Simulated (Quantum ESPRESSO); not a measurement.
# Monolayer T-MgBr2: surface electronic structure, part 4 of 7

How far below the vacuum do the levels of monolayer T-MgBr2 lie, and where along the normal do they sit?

Quantum ESPRESSO 7.5; DFT, PBEsol, plane waves, ultrasoft GBRV pseudopotentials, scalar-relativistic.

So far. Step 2 (The crystal that the slab is cut from): At this level the gap is 4.12 eV on the k-mesh of the self-consistent run, which can miss the band edges.

**6. Projected DOS and spectra**

projwfc.x splits the states by atom and shell, which the spectra need, since each shell has its own cross section.

Input file projwfc.in:

```
&projwfc
  prefix = 'pes'
  outdir = './tmp'
  filpdos = 'pes'
  ngauss = 0
  degauss = 0.00882
  DeltaE = 0.05
  Emin = -30.89
  Emax = 11.11
/
```

Command:

```bash
$ OMP_NUM_THREADS=1 mpirun -n 8 projwfc.x -in projwfc.in > projwfc.out
```

The program printed:

```text
[banner, memory and clock lines left out]
Program PROJWFC v.7.5 starts

          URL

     ./tmp/pes.save/

     IMPORTANT: XC functional enforced from input :
     Exchange-correlation= PBESOL
                           (   1   4  10   8   0   0   0)
     Any further DFT definition will be discarded
     Please, verify this is what you really want

     negative rho (up, down):  7.984E-05 0.000E+00

     Gaussian broadening (read from input): ngauss,degauss=   0    0.008820

     Calling projwave ....
     one sub-group per band group will be used

     linear algebra parallelized on   4 procs

  Problem Sizes
  natomwfc =           13
  nx       =            7
  nbnd     =           20
  nkstot   =           19
  npwx     =          850
  nkb      =           55

     Atomic states used for projection
     (read from pseudopotential files):

     state #   1: atom   1 (Br ), wfc  1 (l=0 m= 1)
     state #   2: atom   1 (Br ), wfc  2 (l=1 m= 1)
     state #   3: atom   1 (Br ), wfc  2 (l=1 m= 2)
     state #   4: atom   1 (Br ), wfc  2 (l=1 m= 3)
     state #   5: atom   2 (Mg ), wfc  1 (l=0 m= 1)
     state #   6: atom   2 (Mg ), wfc  2 (l=1 m= 1)
     state #   7: atom   2 (Mg ), wfc  2 (l=1 m= 2)
     state #   8: atom   2 (Mg ), wfc  2 (l=1 m= 3)
     state #   9: atom   2 (Mg ), wfc  3 (l=0 m= 1)
     state #  10: atom   3 (Br ), wfc  1 (l=0 m= 1)
     state #  11: atom   3 (Br ), wfc  2 (l=1 m= 1)
     state #  12: atom   3 (Br ), wfc  2 (l=1 m= 2)
     state #  13: atom   3 (Br ), wfc  2 (l=1 m= 3)

 k =   0.0000000000  0.0000000000  0.0000000000
==== e(   1) =   -77.61946 eV ====
     psi = 0.996*[#   5]+0.001*[#   2]+0.001*[#  11]
    |psi|^2 = 1.000
==== e(   2) =   -44.57675 eV ====
     psi = 0.500*[#   7]+0.500*[#   8]
    |psi|^2 = 1.000
==== e(   3) =   -44.57675 eV ====
     psi = 0.500*[#   7]+0.500*[#   8]
    |psi|^2 = 1.000
==== e(   4) =   -44.57644 eV ====
     psi = 1.000*[#   6]
    |psi|^2 = 1.000
==== e(   5) =   -17.60005 eV ====
     psi = 0.384*[#   1]+0.384*[#  10]+0.228*[#   9]+0.002*[#   2]+0.002*[#  11]

    |psi|^2 = 1.000
==== e(   6) =   -17.06042 eV ====
     psi = 0.498*[#   1]+0.498*[#  10]
    |psi|^2 = 0.997
==== e(   7) =    -6.88213 eV ====
     psi = 0.402*[#   2]+0.402*[#  11]+0.121*[#   9]+0.033*[#   1]+0.033*[#  10]
          +0.003*[#   5]
    |psi|^2 = 0.992
==== e(   8) =    -4.45245 eV ====
     psi = 0.498*[#   2]+0.498*[#  11]
    |psi|^2 = 0.997
==== e(   9) =    -4.16943 eV ====
     psi = 0.247*[#   3]+0.247*[#   4]+0.247*[#  12]+0.247*[#  13]
    |psi|^2 = 0.987
==== e(  10) =    -4.16943 eV ====
     psi = 0.247*[#   3]+0.247*[#   4]+0.247*[#  12]+0.247*[#  13]
    |psi|^2 = 0.987
==== e(  11) =    -3.83785 eV ====
     psi = 0.247*[#   3]+0.247*[#   4]+0.247*[#  12]+0.247*[#  13]
    |psi|^2 = 0.989
==== e(  12) =    -3.83785 eV ====
     psi = 0.247*[#   3]+0.247*[#   4]+0.247*[#  12]+0.247*[#  13]
    |psi|^2 = 0.989
==== e(  13) =     1.03198 eV ====
     psi = 0.593*[#   9]+0.079*[#   2]+0.079*[#  11]+0.076*[#   1]+0.076*[#  10]

    |psi|^2 = 0.904
==== e(  14) =     2.13717 eV ====
     psi = 0.001*[#   1]+0.001*[#  10]
    |psi|^2 = 0.002
==== e(  15) =     3.17490 eV ====
     psi = 0.021*[#   9]+0.003*[#   1]+0.003*[#  10]+0.002*[#   2]+0.002*[#  11]

    |psi|^2 = 0.029
==== e(  16) =     3.26613 eV ====

    |psi|^2 = 0.000
[...]
psi = 0.011*[#   9]+0.002*[#   1]+0.002*[#  10]
[...]
psi = 0.002*[#   3]+0.002*[#   4]+0.002*[#  12]+0.002*[#  13]
[...]
psi = 0.002*[#   3]+0.002*[#   4]+0.002*[#  12]+0.002*[#  13]
[...]
k =   0.0000000000  0.0962250448  0.0000000000
[...]
psi = 0.997*[#   5]+0.001*[#   2]+0.001*[#  11]
[...]
psi = 0.500*[#   7]+0.500*[#   8]
[...]
psi = 0.500*[#   7]+0.500*[#   8]
[...]
psi = 0.999*[#   6]
[...]
psi = 0.388*[#   1]+0.388*[#  10]+0.218*[#   9]+0.002*[#   2]+0.002*[#  11]

[...]
psi = 0.498*[#   1]+0.498*[#  10]
[...]
psi = 0.396*[#   2]+0.396*[#  11]+0.126*[#   9]+0.033*[#   1]+0.033*[#  10]
          +0.002*[#   5]+0.001*[#   3]+0.001*[#   4]+0.001*[#  12]+0.001*[#  13]

[...]
psi = 0.260*[#   2]+0.260*[#  11]+0.117*[#   3]+0.117*[#   4]+0.117*[#  12]
          +0.117*[#  13]
[...]
psi = 0.233*[#   2]+0.233*[#  11]+0.129*[#   3]+0.129*[#   4]+0.129*[#  12]
          +0.129*[#  13]+0.002*[#   9]
[...]
psi = 0.246*[#   3]+0.246*[#   4]+0.246*[#  12]+0.246*[#  13]
[...]
psi = 0.235*[#   3]+0.235*[#   4]+0.235*[#  12]+0.235*[#  13]+0.016*[#   2]
          +0.016*[#  11]+0.012*[#   9]+0.003*[#   1]+0.003*[#  10]
[...]
psi = 0.247*[#   3]+0.247*[#   4]+0.247*[#  12]+0.247*[#  13]
[...]
psi = 0.578*[#   9]+0.073*[#   2]+0.073*[#  11]+0.068*[#   1]+0.068*[#  10]
          +0.008*[#   3]+0.008*[#   4]+0.008*[#  12]+0.008*[#  13]
[...]
psi = 0.001*[#   3]+0.001*[#   4]+0.001*[#  12]+0.001*[#  13]
[...]
psi = 0.027*[#   9]+0.003*[#   1]+0.003*[#  10]+0.002*[#   2]+0.002*[#  11]

[...]
psi = 0.012*[#   9]+0.002*[#   1]+0.002*[#  10]+0.001*[#   3]+0.001*[#   4]
          +0.001*[#  12]+0.001*[#  13]
[...]
psi = 0.002*[#   3]+0.002*[#   4]+0.002*[#  12]+0.002*[#  13]+0.001*[#   9]

[...]
psi = 0.003*[#   3]+0.003*[#   4]+0.003*[#  12]+0.003*[#  13]
[...]
k =   0.0000000000  0.1924500896  0.0000000000
[...]
psi = 0.997*[#   5]+0.001*[#   2]+0.001*[#  11]
[...]
psi = 0.499*[#   7]+0.499*[#   8]
[...]
psi = 0.500*[#   7]+0.500*[#   8]
[...]
psi = 0.999*[#   6]
[...]
psi = 0.402*[#   1]+0.402*[#  10]+0.188*[#   9]+0.002*[#   2]+0.002*[#  11]

[...]
psi = 0.497*[#   1]+0.497*[#  10]
[...]
psi = 0.371*[#   2]+0.371*[#  11]+0.142*[#   9]+0.033*[#   1]+0.033*[#  10]
          +0.010*[#   3]+0.010*[#   4]+0.010*[#  12]+0.010*[#  13]+0.002*[#   5]

[...]
psi = 0.200*[#   3]+0.200*[#   4]+0.200*[#  12]+0.200*[#  13]+0.083*[#   2]
          +0.083*[#  11]+0.006*[#   9]+0.002*[#   1]+0.002*[#  10]
[...]
+0.060*[#  11]+0.022*[#   9]+0.005*[#   1]+0.005*[#  10]
[...]
+0.002*[#  12]+0.002*[#  13]
[...]
+0.002*[#   2]+0.002*[#  11]
[...]
k =   0.0833333333  0.4330127016  0.0000000000
[...]
psi = 0.496*[#   1]+0.496*[#  10]+0.005*[#   9]
[...]
+0.064*[#   2]+0.064*[#  11]+0.015*[#   1]+0.015*[#  10]+0.002*[#   5]

[...]
+0.014*[#   2]+0.014*[#  11]+0.011*[#   1]+0.011*[#  10]+0.002*[#   5]

[...]
+0.002*[#   3]+0.002*[#   4]+0.002*[#  12]+0.002*[#  13]
[...]
+0.005*[#  12]+0.005*[#  13]+0.001*[#   1]+0.001*[#  10]
[...]
k =   0.0833333333  0.5292377464  0.0000000000
[...]
psi = 0.490*[#   1]+0.490*[#  10]+0.018*[#   9]
[...]
+0.032*[#   2]+0.032*[#  11]+0.005*[#   1]+0.005*[#  10]+0.001*[#   5]

[...]
+0.098*[#  11]+0.003*[#   1]+0.003*[#  10]
[...]
k =   0.1666666667  0.2886751344  0.0000000000
[...]
psi = 0.499*[#   7]+0.499*[#   8]+0.001*[#   6]
[...]
+0.001*[#   3]+0.001*[#   4]+0.001*[#  12]+0.001*[#  13]
[...]
+0.052*[#  11]+0.001*[#   1]+0.001*[#  10]
[...]
+0.002*[#  12]+0.002*[#  13]+0.001*[#   1]+0.001*[#  10]
[...]
psi = 0.016*[#   9]+0.004*[#   2]+0.004*[#  11]
[...]
psi = 0.003*[#   2]+0.003*[#  11]+0.002*[#   9]
[...]
k =   0.1666666667  0.3849001792  0.0000000000
[...]
+0.001*[#   3]+0.001*[#   4]+0.001*[#  12]+0.001*[#  13]
[...]
+0.004*[#  12]+0.004*[#  13]+0.002*[#   1]+0.002*[#  10]
[...]
+0.003*[#  12]+0.003*[#  13]+0.002*[#   1]+0.002*[#  10]
[...]
k =   0.1666666667  0.4811252240  0.0000000000
[...]
psi = 0.996*[#   5]
[...]
psi = 0.999*[#   6]
[...]
psi = 0.496*[#   1]+0.496*[#  10]+0.005*[#   9]
[...]
+0.043*[#   2]+0.043*[#  11]+0.009*[#   1]+0.009*[#  10]+0.001*[#   5]

[...]
+0.095*[#  11]+0.002*[#   1]+0.002*[#  10]
[...]
+0.155*[#  13]+0.004*[#   9]+0.001*[#   1]+0.001*[#  10]
[...]
+0.011*[#   2]+0.011*[#  11]+0.006*[#   1]+0.006*[#  10]+0.002*[#   5]

[...]
k =   0.1666666667  0.5773502688  0.0000000000
[...]
psi = 0.996*[#   5]
[...]
psi = 0.999*[#   6]
[...]
psi = 0.491*[#   1]+0.491*[#  10]+0.014*[#   9]
[...]
+0.027*[#   2]+0.027*[#  11]+0.003*[#   1]+0.003*[#  10]+0.001*[#   5]

[...]
+0.102*[#  11]+0.002*[#   1]+0.002*[#  10]
[...]
+0.134*[#  13]+0.002*[#   1]+0.002*[#  10]
[...]
+0.050*[#  13]+0.003*[#   9]
[...]
+0.007*[#   2]+0.007*[#  11]+0.004*[#   1]+0.004*[#  10]+0.003*[#   5]

[...]
+0.003*[#  13]+0.002*[#   9]
[...]
k =   0.2500000000  0.4330127016  0.0000000000
[...]
psi = 0.996*[#   5]
[...]
psi = 0.499*[#   7]+0.499*[#   8]
[...]
psi = 0.999*[#   6]
[...]
psi = 0.498*[#   1]+0.498*[#  10]
[...]
+0.059*[#   2]+0.059*[#  11]+0.012*[#   1]+0.012*[#  10]+0.001*[#   5]

[...]
+0.150*[#  13]+0.016*[#   9]
[...]
+0.127*[#  13]+0.006*[#   9]
[...]
+0.012*[#   2]+0.012*[#  11]+0.006*[#   1]+0.006*[#  10]+0.002*[#   5]

[...]
+0.003*[#  12]+0.003*[#  13]
[...]
psi = 0.001*[#   3]+0.001*[#   4]+0.001*[#  12]+0.001*[#  13]
[...]
psi = 0.004*[#   3]+0.004*[#   4]+0.004*[#  12]+0.004*[#  13]
[...]
k =   0.2500000000  0.5292377464  0.0000000000
[...]
psi = 0.996*[#   5]+0.001*[#   9]
[...]
psi = 0.499*[#   7]+0.499*[#   8]
[...]
psi = 0.499*[#   7]+0.499*[#   8]
[...]
psi = 0.999*[#   6]
[...]
psi = 0.497*[#   1]+0.497*[#  10]+0.003*[#   9]
[...]
+0.025*[#   2]+0.025*[#  11]+0.003*[#   1]+0.003*[#  10]+0.001*[#   5]

[...]
+0.099*[#  11]+0.002*[#   1]+0.002*[#  10]
[...]
+0.102*[#  11]+0.024*[#   9]
[...]
+0.093*[#  13]+0.001*[#   9]
[...]
+0.055*[#  13]
[...]
+0.004*[#   2]+0.004*[#  11]+0.003*[#   5]+0.002*[#   1]+0.002*[#  10]

[...]
+0.004*[#  12]+0.004*[#  13]
[...]
+0.004*[#  13]
[...]
psi = 0.002*[#   3]+0.002*[#   4]+0.002*[#  12]+0.002*[#  13]
[...]
k =   0.3333333333  0.5773502688  0.0000000000
[...]
psi = 0.995*[#   5]+0.001*[#   9]
[...]
psi = 0.499*[#   7]+0.499*[#   8]
[...]
psi = 0.499*[#   7]+0.499*[#   8]
[...]
psi = 0.999*[#   6]
[...]
psi = 0.497*[#   1]+0.497*[#  10]+0.002*[#   2]+0.002*[#  11]
[...]
psi = 0.497*[#   1]+0.497*[#  10]+0.002*[#   2]+0.002*[#  11]
[...]
+0.001*[#   5]
[...]
psi = 0.181*[#   3]+0.181*[#   4]+0.181*[#  12]+0.181*[#  13]+0.120*[#   2]
          +0.120*[#  11]+0.002*[#   1]+0.002*[#  10]
[...]
psi = 0.181*[#   3]+0.181*[#   4]+0.181*[#  12]+0.181*[#  13]+0.120*[#   2]
          +0.120*[#  11]+0.002*[#   1]+0.002*[#  10]
[...]
psi = 0.244*[#   3]+0.244*[#   4]+0.244*[#  12]+0.244*[#  13]
[...]
psi = 0.368*[#   2]+0.368*[#  11]+0.064*[#   3]+0.064*[#   4]+0.064*[#  12]
          +0.064*[#  13]
[...]
psi = 0.368*[#   2]+0.368*[#  11]+0.064*[#   3]+0.064*[#   4]+0.064*[#  12]
          +0.064*[#  13]
[...]
==== e(  13) =     2.58624 eV ====
     psi = 0.592*[#   9]+0.056*[#   3]+0.056*[#   4]+0.056*[#  12]+0.056*[#  13]
          +0.003*[#   5]
    |psi|^2 = 0.818
==== e(  14) =     4.18925 eV ====
     psi = 0.008*[#   2]+0.008*[#  11]+0.004*[#   3]+0.004*[#   4]+0.004*[#  12]
          +0.004*[#  13]
    |psi|^2 = 0.031
==== e(  15) =     4.18925 eV ====
     psi = 0.008*[#   2]+0.008*[#  11]+0.004*[#   3]+0.004*[#   4]+0.004*[#  12]
          +0.004*[#  13]
    |psi|^2 = 0.031
==== e(  16) =     5.77841 eV ====
     psi = 0.115*[#   9]+0.007*[#   3]+0.007*[#   4]+0.007*[#  12]+0.007*[#  13]

    |psi|^2 = 0.145
==== e(  17) =     6.21036 eV ====

    |psi|^2 = 0.001
==== e(  18) =     6.21041 eV ====

    |psi|^2 = 0.001
==== e(  19) =     6.33128 eV ====
     psi = 0.001*[#   3]+0.001*[#   4]+0.001*[#  12]+0.001*[#  13]
    |psi|^2 = 0.005
==== e(  20) =     6.63450 eV ====
     psi = 0.005*[#   3]+0.005*[#   4]+0.005*[#  12]+0.005*[#  13]
    |psi|^2 = 0.019

Lowdin Charges:

     Atom #   1: total charge =   7.6057, s =  1.9477,
     Atom #   1: total charge =   7.6057, p =  5.6580, pz=  1.9014, px=  1.8783, py=  1.8783,
     Atom #   2: total charge =   8.5878, s =  2.5879,
     Atom #   2: total charge =   8.5878, p =  5.9999, pz=  2.0000, px=  2.0000, py=  2.0000,
     Atom #   3: total charge =   7.6057, s =  1.9477,
     Atom #   3: total charge =   7.6057, p =  5.6580, pz=  1.9014, px=  1.8783, py=  1.8783,
     Spilling Parameter:   0.0084
```

Elapsed: 0.9 s, on 8 MPI ranks of Arm Neoverse V2, shared host; 6.4 s of CPU time.

Numbers from this step:

```yaml
zero_of_energy: valence-band maximum
gap_from_the_dos_mesh: 4.87 eV
share_of_occupied_states_in_no_projected_shell: 0.0122 of the occupied states in the window
```

The DOS has structure finer than the step of the table below, so its rows give means over 2 eV, whole bins alone (the curve runs from -15.5 to 8.77 eV). Peaks (eV: height): total -13.0: 9.28, -2.9: 4.91, -0.5: 9.06, 7.4: 5.36; Br 4p -2.9: 4, -1.3: 4.45, -0.5: 8.96; Br 4s -13.0: 9.16; Mg 3s -13.6: 0.276, -3.0: 0.675, 5.7: 0.825, 6.2: 1.44; Mg 3p* 7.0: 2.72, 7.4: 5.12, 8.1: 3.65, 8.6: 3.81.

* holds the states left over by the projection beside any projected weight of its own. DOS against E, zero at the valence-band maximum; means over each step; values in states/eV/cell:

```
E (eV)    total    Br 4p    Br 4s    Mg 3s   Mg 3p*
   -14     1.45  0.00872     1.36   0.0816   3.3e-4
   -12    0.552  0.00155    0.546  0.00363   7.7e-5
   -10        0        0        0        0        0
    -8        0        0        0        0        0
    -6        0        0        0        0        0
    -4    0.691    0.531   0.0180    0.137  0.00428
    -2     2.76     2.60   0.0257   0.0710   0.0666
     0     2.54     2.51  0.00225  0.00376   0.0290
     2        0        0        0        0        0
     4  0.00917  0.00152  0.00135  0.00539   9.1e-4
     6     1.51    0.212   0.0414    0.564    0.691
```

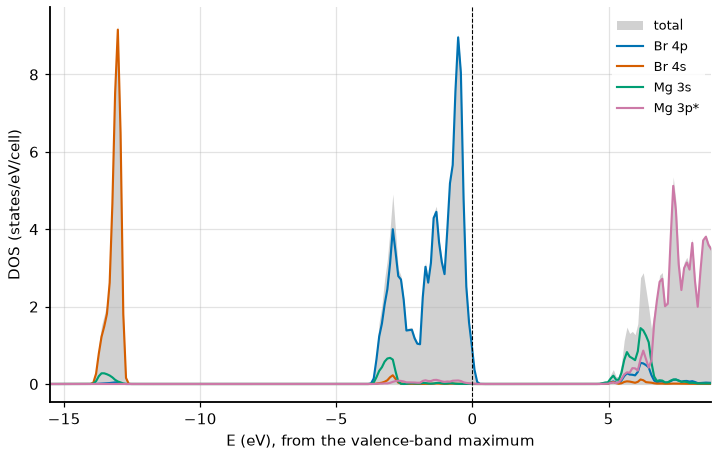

DOS, plotted against E.

Sums over each group's atoms; a table of it gives point samples, which can step over narrow peaks. The DOS of the group by E, zero at the valence-band maximum; values in states/eV:

```
E (eV)  layer 1: Br 4p  layer 3: Br 4p  layer 1: Br 4s  layer 3: Br 4s  layer 2: Mg 3s
   -14          1.9e-4          1.9e-4          0.0292          0.0292          0.0160
   -12               0               0               0               0               0
   -10               0               0               0               0               0
    -8               0               0               0               0               0
    -6               0               0               0               0               0
    -4          3.6e-5          3.6e-5               0               0          2.0e-5
    -2           0.656           0.656         0.00107         0.00107          0.0141
     0           0.439           0.439          1.8e-4          1.8e-4          7.1e-4
     2               0               0               0               0               0
     4               0               0               0               0               0
     6           0.154           0.154          0.0287          0.0287           0.835
     8          0.0333          0.0333         0.00200         0.00200          0.0363
```

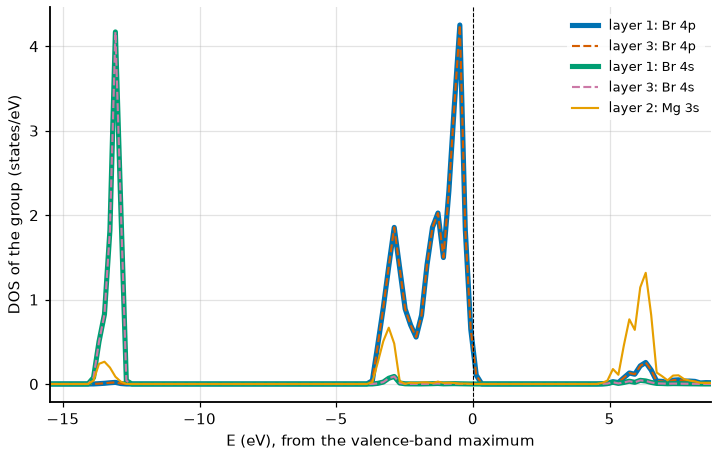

DOS of the group, plotted against E.

This run's widths, added to any smearing of the DOS itself: Gaussian 0.3 eV, Lorentzian 0.1 eV plus 0.05 an eV of depth. Table of intensity by binding energy, zero at the valence-band maximum; values in % of the maximum within 13 eV:

```
binding energy (eV)  21.2 eV  60 eV  1486.7 eV  9251.7 eV
                  0     20.5   14.4       20.6       8.73
                  2     25.4   19.0       25.7       11.1
                  4     2.61   2.93       2.94       1.55
                  6    0.320  0.672      0.566      0.534
                  8    0.133  0.856      0.585      0.797
                 10   0.0735   2.05       1.27       2.01
                 12        -   15.0       9.13       15.0
                 14        -   28.3       16.8       27.4
```

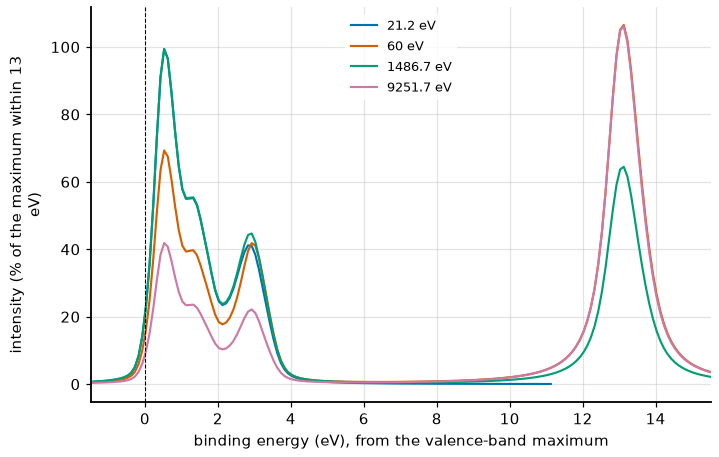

Intensity against binding energy.

Maxima picked by a test of local sharpness, so broad peaks and shoulders can be missing; peaks within 0.45 eV of a curve's cut are left out. Valence peaks, by row:

```
photon energy (eV)  binding energy (eV)  height (% of the maximum within 13 eV)  main shell  its share (%)
              21.2                2.852                                   41.43       Br 4p           99.5
              21.2                1.302                                   55.37       Br 4p          99.96
              21.2               0.5521                                     100       Br 4p          99.99
                60                 13.1                                     107       Br 4s             98
                60                2.952                                   42.07       Br 4p          65.58
                60                1.302                                   39.84       Br 4p          94.85
                60               0.5521                                   69.76       Br 4p          97.87
              1487                 13.1                                   64.77       Br 4s          99.18
              1487                2.902                                   44.95       Br 4p          91.27
              1487                1.302                                   55.61       Br 4p          99.27
              1487               0.5521                                     100       Br 4p          99.72
              9252                 13.1                                   106.6       Br 4s          99.75
              9252                2.902                                   22.23       Br 4p          77.25
              9252               0.5521                                   42.14       Br 4p          99.05
```

(Part 4 of 7 ends here.)

[Logs are printed without paths, hosts, clocks, repeated set-up lines and the standing remarks that a program may print on its own settings, such as how far it seeks lower states.]

[Hosts, paths, dates, database ids (printed as entryN), source tags and the programs' standing remarks are cut or masked in the printed files.]

[Maps of the electrostatic potential energy from the unnamed code leave out the sawtooth potential of an applied field or a dipole correction, so their vacuum need not be flat; work functions include it.]
